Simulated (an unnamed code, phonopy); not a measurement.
# Quasi-harmonic thermodynamics of GaCo (Pm-3m), part 3 of 3

Aim: the lattice, expansion, heat capacity and bulk modulus of GaCo as it warms.

unnamed code; DFT PBE, scalar-relativistic, plane waves, PAW.

So far. Step 2 (A first coarse run): The start is under 0.91 GPa at this level and looks like a metal on this mesh. Step 5 (Relaxing to small residual forces and stress): The residual pressure is 0.0052 GPa, small enough for phonons. The relaxed cell has a = 2.882 Å (conventional setting).

**7. The quasi-harmonic study**

The study relaxes the crystal at several strains, solves the phonons on some of them and minimises the free energy at each temperature (static energy, vibrations, the electrons in a metal, and PV under a set pressure); the q-mesh sets how far the force constants reach.

This step: DFT PBE, scalar-relativistic, plane waves, PAW (unnamed code).

input.yaml

```yaml
crystal:
  lattice:
    - [2.8818140819, 0.0, 0.0]
    - [0.0, 2.8818140819, 0.0]
    - [0.0, 0.0, 2.8818140819]
  atoms:
    - { symbol: Ga, position: [0.5, 0.5, 0.5] }
    - { symbol: Co, position: [0.0, 0.0, 0.0], spin: 0.13 }
kpoints:
  mp_grid: { grid: [16, 16, 16] }
hamiltonian:
  xc: pbe
scf:
  occupations: { method: gaussian, width: 0.15 }
output:
  eigenvalues: true
  populations: true
magnetization:
  spin_polarized: true
phonons:
  method: dfpt
  qmesh: [2, 2, 2]
  temperatures: { t_max: 530.0, t_step: 50 }
  thermal_expansion: {}
```

Command:

```bash
$ dft run input.yaml --threads 4 --pin off --max-ram 8192MiB --backend cpu --events-out ev --progress --plain --runs-dir out
```

Numbers of over 12 decimals in the logs are rounded to 6 here.

The program printed:

```text
[...]
Crystal: 2 atoms, lattice volume = 23.933 Å³
Basis set: ecut = 487.2 eV, 587 PW (Γ), exchange–correlation on 48×48×48 points (8 copies of the dense FFT grid, shifted against one another)
Bands: 20, of which v1, the nominal top of the filled ones, is band 15 counted from 1 (14 counted from 0)
Symmetry: 48 space group operations
[...]
k-points: 165 of 4096
[...]
Starting moments: Σ|m| = 0.13 μB on 1 of 2 sites
[...]
SCF iter  18: F=-8909.693005 eV  HF=-8909.693005 eV  |F-HF|=0.00e0  |Δ(HF+E_count)|=  3.64e-12  Δρ=4.01e-8 (↑2.64e-8 ↓4.01e-8)  dr2=4.71e-13  dr2_m=1.41e-13  M=0.058 μB ∫|m|=0.075 μB  ethr=1.00e-12  ⟨swp⟩=6.1  Hψ=30659  notcnv=0
SCF 1 converged in 18 iterations: F = -8909.693005 eV  dr2 = 4.71e-13
[...]
relax step   1: F+E_penalty+E_count = -8909.69300546 eV  Δ(F+E_penalty+E_count) = +0.000e0 eV  max|allowed force component| = 1.512e-30 eV/Å  Δτ_max = 0.0000 Å  (18 SCF iters, accepted)
SCF converged after 18 iterations
Magnetization: 0.0581 μB (15.0290 up, 14.9710 down)
Absolute magnetization: 0.0747 μB (∫|ρ↑−ρ↓|, with the PAW one-centre terms)
[...]
Per-site moments (μB) at R_I (Å): [(-0.00239772, 1.029486), (0.066087, 1.029486)]
Free energy (F): -8909.693005 eV
[...]
Internal energy: -8909.678620 eV  (E = F + TS)
E sigma→0 (E₀):  -8909.685813 eV
Entropy (-TS):   -0.014385 eV (-7.193 meV/atom)
Fermi energy:    16.824040 eV
[...]
--- Stress (GPa, compression-positive) ---
       -0.008790       0.000000       0.000000
        0.000000      -0.008790       0.000000
        0.000000       0.000000      -0.008790
  P = ⅓ Tr σ = -0.0088 GPa (-0.088 kbar)
--- Band table (eV; the first three rows and the last of 330) ---
  k-point 0 ↑: bands = [... 11 lower, 14.2465, 16.0846, 16.0846, 16.0846, 21.9905, 21.9905, 21.9905, 27.7709, ... 1 higher]
  k-point 1 ↑: bands = [... 11 lower, 14.2546, 16.0342, 16.0342, 16.0848, 21.4001, 22.1217, 22.1217, 27.7842, ... 1 higher]
  k-point 2 ↑: bands = [... 11 lower, 14.2782, 15.8984, 15.8984, 16.0855, 20.1507, 22.4998, 22.4998, 27.8242, ... 1 higher]
  k-point 164 ↓: bands = [... 11 lower, 12.7543, 16.6937, 16.6937, 17.4504, 20.6276, 20.6276, 20.6276, 21.6096, ... 1 higher]
── thermal expansion: 3 new cells, 3 in all ──
thermal expansion: relaxation of cell 2
thermal expansion: relaxation of cell 3
── thermal expansion: 2 new cells, 5 in all ──
thermal expansion: relaxation of cell 4
thermal expansion: lower-state search of cell 4
thermal expansion: electrons of cell 4
thermal expansion: phonons of cell 4
thermal expansion: relaxation of cell 5
thermal expansion: electrons of cell 1
thermal expansion: electrons of cell 2
thermal expansion: electrons of cell 3
thermal expansion: electrons of cell 5
thermal expansion: phonons of cell 5
── thermal expansion: 6 new cells, 11 in all ──
thermal expansion: relaxation of cell 6
thermal expansion: relaxation of cell 7
thermal expansion: relaxation of cell 8
thermal expansion: relaxation of cell 9
thermal expansion: relaxation of cell 10
thermal expansion: relaxation of cell 11
thermal expansion: electrons of cell 6
thermal expansion: electrons of cell 7
thermal expansion: electrons of cell 8
thermal expansion: electrons of cell 9
thermal expansion: electrons of cell 10
thermal expansion: electrons of cell 11
thermal expansion: phonons of cell 6
thermal expansion: phonons of cell 7
thermal expansion: phonons of cell 8
WARN: thermal expansion: no_starting_moments in the electrons of 3 cells: 3, 9, 10
WARN: thermal expansion: unstable_at_wavevector in the phonons of 5 cells: 4, 5, 6, 7, 8
WARN: thermal expansion: seeded_moment_not_kept in the relaxation of 3 cells: 3, 9, 10
--- Relaxed structure (1 steps of the walk, 1 accepted, 0 SCFs on fresh bases) ---
  F+E_penalty+E_count = -8909.69300546 eV   max|allowed force component| = 1.512e-30 eV/Å
  atoms:
    - { symbol: Ga, position: [0.5, 0.5, 0.5] }
    - { symbol: Co, position: [0.0, 0.0, 0.0] }
--- Thermal expansion: 11 cells in 3 rounds, 0 GPa ---
  no lower state was reached at cell 4
  without vibrations: a 2.88071, b 2.88071, c 2.88071 Å, V 23.9056 Å³, B 175.65 GPa
  at 0 K: a 2.88613, b 2.88613, c 2.88613 Å, V 24.0407 Å³, B 171.39 GPa
  zero-point expansion: a +0.188, b +0.188, c +0.188, V +0.565 %
      T/K        a/Å        b/Å        c/Å       V/Å³ | expansion of a, b, c, V (1e-6/K)   | that of V in the mean from 25 °C | C_P, C_V (J/mol K of the cell) | B_T, B_S (GPa)
     0.00    2.88613    2.88613    2.88613    24.0407 |    0.00    0.00    0.00    0.00 |   29.89 |     0.000     0.000 |   171.39   171.39
    50.00    2.88626    2.88626    2.88626    24.0441 |    3.16    3.16    3.16    9.48 |   35.35 |    10.342    10.331 |   171.11   171.29
   100.00    2.88718    2.88718    2.88718    24.0670 |    9.06    9.06    9.06   27.19 |   39.51 |    30.003    29.822 |   169.54   170.57
   150.00    2.88874    2.88874    2.88874    24.1059 |   12.13   12.13   12.13   36.40 |   42.01 |    39.818    39.335 |   167.40   169.45
   200.00    2.89061    2.89061    2.89061    24.1530 |   13.71   13.71   13.71   41.12 |   43.65 |    44.647    43.834 |   165.10   168.16
   250.00    2.89267    2.89267    2.89267    24.2045 |   14.64   14.64   14.64   43.92 |   44.85 |    47.376    46.232 |   162.73   166.75
   298.15    2.89475    2.89475    2.89475    24.2569 |   15.26   15.26   15.26   45.79 |       - |    49.084    47.619 |   160.40   165.33
   300.00    2.89484    2.89484    2.89484    24.2589 |   15.28   15.28   15.28   45.85 |   45.82 |    49.138    47.661 |   160.31   165.27
   350.00    2.89709    2.89709    2.89709    24.3155 |   15.79   15.79   15.79   47.36 |   46.66 |    50.410    48.595 |   157.86   163.75
   400.00    2.89941    2.89941    2.89941    24.3740 |   16.22   16.22   16.22   48.65 |   47.41 |    51.413    49.253 |   155.39   162.20
   450.00    2.90179    2.90179    2.90179    24.4341 |   16.61   16.61   16.61   49.83 |   48.11 |    52.260    49.745 |   152.92   160.65
   500.00    2.90422    2.90422    2.90422    24.4957 |   16.99   16.99   16.99   50.96 |   48.79 |    53.014    50.133 |   150.47   159.12
  the static fit leaves 0.001 meV an atom of the energies and, of the stresses, 0.002 GPa of each cell's largest along a strain (root mean squares over the cells), whose Pulay part it has at -0.088 GPa
  vibrations' free energy: its fit leaves 0.0001 meV an atom at the most
  the electrons' free energy at temperature is in it; its fit leaves 0.0684 meV an atom at the most
  free energies summed between the sampled wave vectors
  estimated error of the fitted expansion in any direction: up to 0.029e-6/K, at 500 K (an estimate, not a bound: it was exceeded on models of known expansion)
  by sums over the sampled wave vectors an expansion of the volume parts by up to 2.28e-6/K
  by a static energy of one degree less an expansion of the volume parts by up to 0.10e-6/K
  no_starting_moments in the electrons of 3 cells: 3, 9, 10
  unstable_at_wavevector in the phonons of 5 cells: 4, 5, 6, 7, 8
  seeded_moment_not_kept in the relaxation of 3 cells: 3, 9, 10
--- Löwdin populations: 2 sites ---
  site symbol       q [e]    m [muB]
     0     Ga     13.3878    -0.0047
     1     Co     16.4852     0.0648
  spilling = 0.004234 (of n_electrons = 30.000000)
```

It took 25 min on 4 threads of Arm Neoverse V1, shared host; peak memory 2.5 GiB.

Numbers from this step:

| Property | Result |
| --- | --- |
| magnetization | 0.05807 μB |
| absolute magnetization | 0.07472 μB |
| site moments | -0.002398, 0.06609 μB |
| pressure | -0.008790 GPa |
| volume expansion coefficient at 298 K | 45.79 1e-6/K |
| C_P at 298 K | 24.54 J/mol-atom/K |
| entropy at 298 K | 31.36 J/mol-atom/K |
| isothermal bulk modulus at 298 K | 160.4 GPa |
| Grüneisen parameter at 298 K | 2.253 |
| volume at 298 K | 12.13 Å³/atom |
| principal linear expansion coefficients at 298 K | 15.26, 15.26, 15.26 1e-6/K |

Strained cells of the study; zero-point energy where phonons were solved; the pressures are stresses at a fixed cutoff and can carry an offset from the finite basis. Expansion cells, by row:

```tsv
cell	|a| (Å)	|b| (Å)	|c| (Å)	V (Å³/atom)	E - E_lowest (meV/atom)	pressure, compression positive (GPa)	gap (eV)	zero-point energy (meV/atom)
1	2.882	2.882	2.882	11.97	0	-0.097	-	-
2	2.905	2.905	2.905	12.26	3.663	-4.038	-	-
3	2.859	2.859	2.859	11.68	3.811	4.346	-	-
4	2.882	2.882	2.882	11.97	0.002	-0.138	-	33.88
5	2.896	2.896	2.896	12.15	1.497	-2.656	-	32.78
6	2.892	2.892	2.892	12.09	0.722	-1.888	-	33.12
7	2.902	2.902	2.902	12.22	2.784	-3.552	-	32.37
8	2.912	2.912	2.912	12.34	6.144	-5.133	-	31.61
9	2.853	2.853	2.853	11.62	5.918	5.503	-	-
10	2.868	2.868	2.868	11.79	1.429	2.574	-	-
11	2.927	2.927	2.927	12.54	13.54	-7.352	-	-
```

Quasi-harmonic; a, b, c are the run's own cell vectors. Expansion, by row:

```tsv
T (K)	a (Å)	b (Å)	c (Å)	alpha (deg)	beta (deg)	gamma (deg)	cell volume (Å³/cell)	alpha_a (1e-6/K)	alpha_b (1e-6/K)	alpha_c (1e-6/K)	alpha_V (1e-6/K)	C_P (J/mol-atom/K)	C_V (J/mol-atom/K)	S (J/mol-atom/K)	B_T (GPa)	B_S (GPa)	Grueneisen	extrapolation	fit error (1e-6/K)
0	2.886	2.886	2.886	90	90	90	24.04	0	0	0	0	0	0	0	171.4	171.4	-	0	0
50	2.886	2.886	2.886	90	90	90	24.04	3.16	3.16	3.16	9.48	5.171	5.165	1.855	171.1	171.3	2.272	0	0
100	2.887	2.887	2.887	90	90	90	24.07	9.06	9.06	9.06	27.19	15	14.91	8.743	169.5	170.6	2.24	0	0.01
150	2.889	2.889	2.889	90	90	90	24.11	12.13	12.13	12.13	36.4	19.91	19.67	15.88	167.4	169.4	2.249	0	0.01
200	2.891	2.891	2.891	90	90	90	24.15	13.71	13.71	13.71	41.12	22.32	21.92	21.97	165.1	168.2	2.253	0	0.01
250	2.893	2.893	2.893	90	90	90	24.2	14.64	14.64	14.64	43.92	23.69	23.12	27.11	162.7	166.8	2.253	0	0.01
298.1	2.895	2.895	2.895	90	90	90	24.26	15.26	15.26	15.26	45.79	24.54	23.81	31.36	160.4	165.3	2.253	0	0.01
300	2.895	2.895	2.895	90	90	90	24.26	15.28	15.28	15.28	45.85	24.57	23.83	31.52	160.3	165.3	2.253	0	0.01
350	2.897	2.897	2.897	90	90	90	24.32	15.79	15.79	15.79	47.36	25.2	24.3	35.35	157.9	163.8	2.253	0	0.01
400	2.899	2.899	2.899	90	90	90	24.37	16.22	16.22	16.22	48.65	25.71	24.63	38.75	155.4	162.2	2.253	0	0.01
450	2.902	2.902	2.902	90	90	90	24.43	16.61	16.61	16.61	49.83	26.13	24.87	41.81	152.9	160.7	2.254	0	0.02
500	2.904	2.904	2.904	90	90	90	24.5	16.99	16.99	16.99	50.96	26.51	25.07	44.58	150.5	159.1	2.256	0	0.03
```

The expansion coefficient by temperature; values in 1e-6/K:

```tsv
temperature (K)	volume	principal 1
0	0	0
50	9.48	3.16
100	27.2	9.06
150	36.4	12.1
200	41.1	13.7
250	43.9	14.6
298	45.8	15.3
300	45.9	15.3
350	47.4	15.8
400	48.6	16.2
450	49.8	16.6
500	51.0	17.0
```

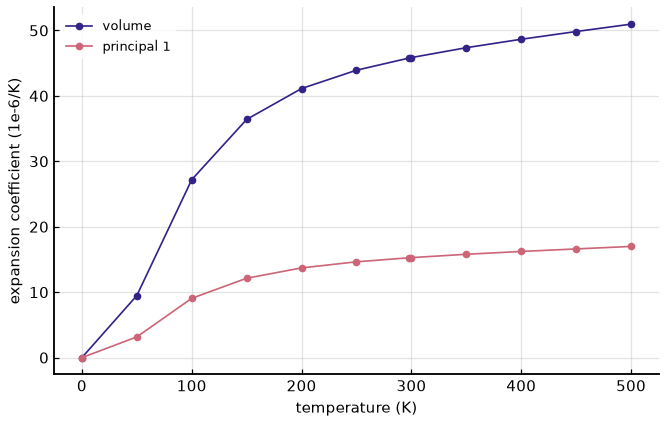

Expansion coefficient against temperature.

At 298 K the volume expansion is 45.8 × 10⁻⁶/K and B_T is 160 GPa. The q-mesh is coarse, so this is a first estimate. The program raised the cutoff to 487.2 eV by itself: with no cutoff typed, the study takes about 1.16 times the default for its relaxations and scales it with the volume for the phonons.

**8. Quasi-harmonic fit by phonopy**

This step: DFT PBE, scalar-relativistic, plane waves, PAW (phonopy 4.10.0).

Numbers from this step:

```
volume expansion coefficient at 300 K : 46.13 1e-6/K
isothermal bulk modulus at 300 K      : 159.8 GPa
C_P at 300 K                          : 24.64 J/mol-atom/K
Grüneisen parameter at 300 K          : 2.301
```

Table of energy (each curve on its own zero) by volume; values in meV/atom:

```tsv
volume (Å³/atom)	static	F at 0 K	F at 300 K	F at 500 K
11.969	0	0.86	2.64	4.37
12.093	0.72	1.02	1.62	2.21
12.150	1.49	1.53	1.58	1.64
12.218	2.78	2.5	1.89	1.3
12.344	6.14	5.23	3.41	1.62
```

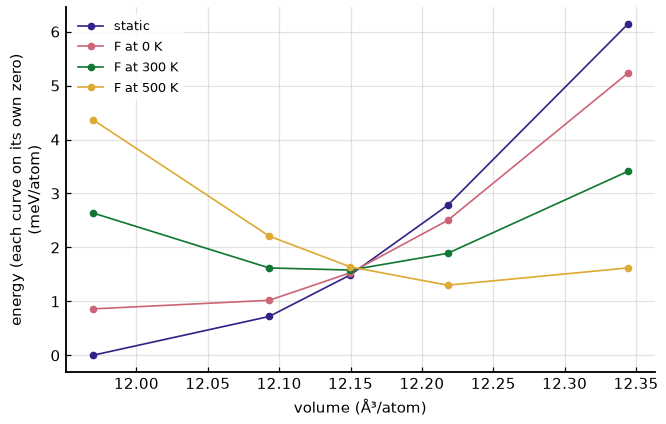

Energy (each curve on its own zero), plotted against volume.

Phonopy-qha, vinet fit of F(V) at each temperature. Qha vinet, by row:

```tsv
T (K)	fitted volume (Å³/atom)	alpha_V (1e-6/K)	B_T (GPa)	C_P (J/mol-atom/K)	Grueneisen
100	12.03	27.08	167.9	14.55	2.235
150	12.05	36.9	166	19.9	2.289
200	12.08	41.66	164.1	22.41	2.301
250	12.1	44.32	162.1	23.78	2.301
300	12.13	46.13	159.8	24.64	2.301
350	12.16	47.58	157.4	25.27	2.303
400	12.19	48.87	154.8	25.76	2.307
450	12.22	50.09	152.2	26.17	2.312
```

The volume expansion coefficient by temperature; values in 1e-6/K:

```tsv
temperature (K)	phonopy-qha, Vinet	unnamed code's own study
100	27.1	27.2
150	36.9	36.4
200	41.7	41.1
250	44.3	43.9
300	46.1	45.9
350	47.6	47.4
400	48.9	48.6
450	50.1	49.8
```

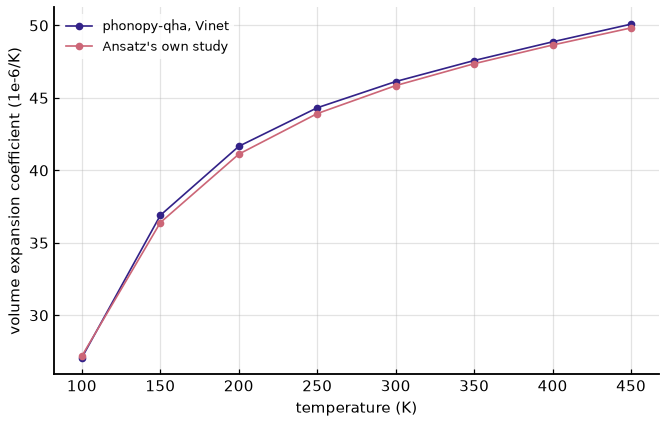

Volume expansion coefficient, plotted against temperature.

The fit gives a volume expansion of 46.1 × 10⁻⁶/K at 300 K, against 45.8 at 298 K from the study itself, whose static fit uses more cells.

**9. Phonons on strained cells, q-mesh 4×4×4**

Thermal expansion follows from how the free energy of the vibrations (and of the electrons in a metal) changes with strain, so the program makes strained cells, their phonons and a fit in one run.

This step: DFT PBE, scalar-relativistic, plane waves, PAW (unnamed code).

Edit input.yaml of step 7 so:

```diff
@@ -21,3 +21,3 @@
   method: dfpt
-  qmesh: [2, 2, 2]
+  qmesh: [4, 4, 4]
   temperatures: { t_max: 530.0, t_step: 50 }
```

The program printed:

```text
The last accepted step is kept in <dir> (removed where the run ends without a failure and the disk answers)
Engine: dft, aarch64-unknown-linux-gnu
Pseudopotentials: kind: paw
Pseudopotential: Ga, paw, valence charge 13, recommended cutoff 420 eV (normal), Ga.paw
Pseudopotential: Co, paw, valence charge 17, recommended cutoff 420 eV (normal), Co.paw
Functional definition: PBE
  parameter kappa = 0.804
  parameter beta = 0.066725
  exchange = pbe_x(kappa = kappa, mu = beta*pi^2/3)
  correlation = pbe_c(beta = beta)
Crystal: 2 atoms, lattice volume = 23.933 Å³
Basis set: ecut = 487.2 eV, 587 PW (Γ), exchange–correlation on 48×48×48 points (8 copies of the dense FFT grid, shifted against one another)
Bands: 20, of which v1, the nominal top of the filled ones, is band 15 counted from 1 (14 counted from 0)
Symmetry: 48 space group operations
Space group: Pm-3m (ITA 221), of the structure as read, at distance tolerance 2.9e-5 Å
Magnetic group: BNS 221.92 (UNI 1594), of the structure as read, at distance tolerance 2.9e-5 Å
k-points: 165 of 4096
Non-local potential: Ga, projectors of the file, l = 0: 2, l = 1: 2, l = 2: 3, l = 3: 1
Non-local potential: Co, projectors of the file, l = 0: 3, l = 1: 2, l = 2: 3, l = 3: 1
PAW form: soft (Blöchl's): semilocal exchange-correlation on the pseudo side does not see the compensation charge
PAW one-centre angular grid: Ga, 590 points (default); XC on 64 Gauss nodes
PAW one-centre angular grid: Co, 590 points (default); XC on 64 Gauss nodes
Initial density: superposition of atomic densities (chi_scale 0.1, normalization cell)
Starting moments: Σ|m| = 0.13 μB on 1 of 2 sites
Initial wavefunctions: pseudopotential atomic-orbital guess
Functional: x = pbe(κ = 0.804, μ = 0.219515), c = pbe(β = 0.066725)
iter 1 solved again at ethr=1.92e-3 eV; its pass at ethr=3.10e-3 eV (dr2=5.76e-1 eV) is discarded
SCF iter   1: F=—  HF=-8908.123359 eV  |F-HF|=—  |Δ(HF+E_count)|=         —  Δρ=3.35e-2 (↑3.13e-2 ↓3.35e-2)  dr2=5.79e-1  dr2_m=1.03e-3  M=0.100 μB ∫|m|=0.130 μB  β_m=0.30  ethr=1.92e-3  ⟨swp⟩=1.0  Hψ=36884  notcnv=0
Mixer restart at iter 1: flushing history
preconditioner: auto → none  [metal: Δε(μ)=0.002 eV  Ē_g=14.065 eV  σ=0.150 eV  W_gap=0.01  n_scr=6 (ndim 8)  ℏωp=35.6 eV  f_vac=0.000  D(μ)=1.33/eV (n_scr^D=18)  sad-step TF]
SCF iter   2: F=—  HF=-8908.356681 eV  |F-HF|=—  |Δ(HF+E_count)|=   2.33e-1  Δρ=2.03e-2 (↑1.92e-2 ↓2.03e-2)  dr2=3.82e-1  dr2_m=6.42e-4  M=0.103 μB ∫|m|=0.132 μB  β_m=0.36  ethr=1.92e-3  ⟨swp⟩=2.4  Hψ=9459  notcnv=0
[...]
SCF 1 converged in 18 iterations: F = -8909.693005 eV  dr2 = 4.71e-13
[...]
relax step   1: F+E_penalty+E_count = -8909.69300546 eV  Δ(F+E_penalty+E_count) = +0.000e0 eV  max|allowed force component| = 1.512e-30 eV/Å  Δτ_max = 0.0000 Å  (18 SCF iters, accepted)
SCF converged after 18 iterations
Magnetization: 0.0581 μB (15.0290 up, 14.9710 down)
Absolute magnetization: 0.0747 μB (∫|ρ↑−ρ↓|, with the PAW one-centre terms)
Spin contamination: 0.0008 ħ² per cell (⟨S²⟩ above its minimum at these occupations)
Per-site moments (μB) at R_I (Å): [(-0.00239772, 1.029486), (0.066087, 1.029486)]
Free energy (F): -8909.693005 eV
Harris-Foulkes:  -8909.693005 eV  (|F-HF|=0.00e0)
Internal energy: -8909.678620 eV  (E = F + TS)
E sigma→0 (E₀):  -8909.685813 eV
Entropy (-TS):   -0.014385 eV (-7.193 meV/atom)
Fermi energy:    16.824040 eV
--- Per-component energies (eV) ---
  E_band       = -218.582623
  E_kinetic    = 573.234823
  E_local      = -4492.396107  (includes V_loc(G=0)·N_el)
  E_nonlocal   = 885.143198
  E_hartree    = 1994.230987
  E_xc         = -228.863853
  E_vxc        = -264.387698  (∫ρ·V_xc dr)
  E_paw        = -3508.887369  (= ΣΔE_a)
  E_vpaw       = -908.638798  (= ΣTr[D̂ρ^β])
  E_aug_tail   = -0.000029  (compensation charges beyond the density's cutoff)
  E_ewald      = -4132.140271
  E_smearing   = -0.014385  (= −TS)
  E_closure    = 0.000000  (closes the sum)
  Σ components = -8909.693005   (vs F -8909.693005, Δ=0.00e0)
--- Forces (eV/Å), atoms counted from 1 ---
  atom   1  Ga    -0.00000000    -0.00000000    -0.00000000
  atom   2  Co    -0.00000000    -0.00000000     0.00000000
  max |Σ_I F_I| component: 3.42e-30 eV/Å
--- Stress (GPa, compression-positive) ---
       -0.008790       0.000000       0.000000
        0.000000      -0.008790       0.000000
        0.000000       0.000000      -0.008790
  P = ⅓ Tr σ = -0.0088 GPa (-0.088 kbar)
--- Band table (eV; the first three rows and the last of 330) ---
  k-point 0 ↑: bands = [... 11 lower, 14.2465, 16.0846, 16.0846, 16.0846, 21.9905, 21.9905, 21.9905, 27.7709, ... 1 higher]
  k-point 1 ↑: bands = [... 11 lower, 14.2546, 16.0342, 16.0342, 16.0848, 21.4001, 22.1217, 22.1217, 27.7842, ... 1 higher]
  k-point 2 ↑: bands = [... 11 lower, 14.2782, 15.8984, 15.8984, 16.0855, 20.1507, 22.4998, 22.4998, 27.8242, ... 1 higher]
  k-point 164 ↓: bands = [... 11 lower, 12.7543, 16.6937, 16.6937, 17.4504, 20.6276, 20.6276, 20.6276, 21.6096, ... 1 higher]
── thermal expansion: 3 new cells, 3 in all ──
thermal expansion: relaxation of cell 2
thermal expansion: relaxation of cell 3
── thermal expansion: 2 new cells, 5 in all ──
thermal expansion: relaxation of cell 4
thermal expansion: lower-state search of cell 4
thermal expansion: electrons of cell 4
thermal expansion: phonons of cell 4
thermal expansion, phonons of cell 4: phonons.qmesh, q = [0.0000, 0.2500, 0.2500]: its response loops start from zero, take more passes and end by a threshold: the memory limit or budget leaves too little room for the subspace of the ground state's own states beside the solves, or none could be made (phonons.method)
```

Wall time 47 min (4 threads); peak memory 4.9 GiB.

The run was cut off at its time limit.

**10. Outcome**

```json
{
  "settings of these figures": "PBE, 487.2 eV, k 16×16×16, q 2×2×2",
  "volume expansion coefficient at 298 K": "45.79 1e-6/K",
  "C_P at 298 K": "24.54 J/mol-atom/K",
  "entropy at 298 K": "31.36 J/mol-atom/K",
  "isothermal bulk modulus at 298 K": "160.4 GPa",
  "Grüneisen parameter at 298 K": "2.253",
  "volume at 298 K": "12.13 Å³/atom",
  "principal linear expansion coefficients at 298 K": "15.26, 15.26, 15.26 1e-6/K"
}
```

**Reading.** Near room temperature GaCo expands by 45.8 × 10⁻⁶/K in volume by PBE, with C_P = 24.5 J/(mol K) per mole of atoms and B_T = 160 GPa. The q-mesh is coarse, and the expansion can converge slowly with it. C_P at room temperature is 98 % of the classical 3R an atom; C_V is 95 %, and the rest is expansion work. In this metal the study includes the electrons' free energy, which adds a term that grows with temperature, so the heat capacities need not level off at 3R.

[Logs are printed without paths, hosts, clocks, repeated set-up lines and the standing remarks that a program may print on its own settings, such as how far it seeks lower states.]

[Hosts, paths, dates, database ids (printed as entryN), source tags and the programs' standing remarks are cut or masked in the printed files.]

[A step with changed settings may run another functional than the one named; its input shows which.]

[Pressures of single members of a volume series are the stress at the run's cutoff; with an incomplete basis they can lie off −dE/dV of the same runs, and they are not shown converged.]
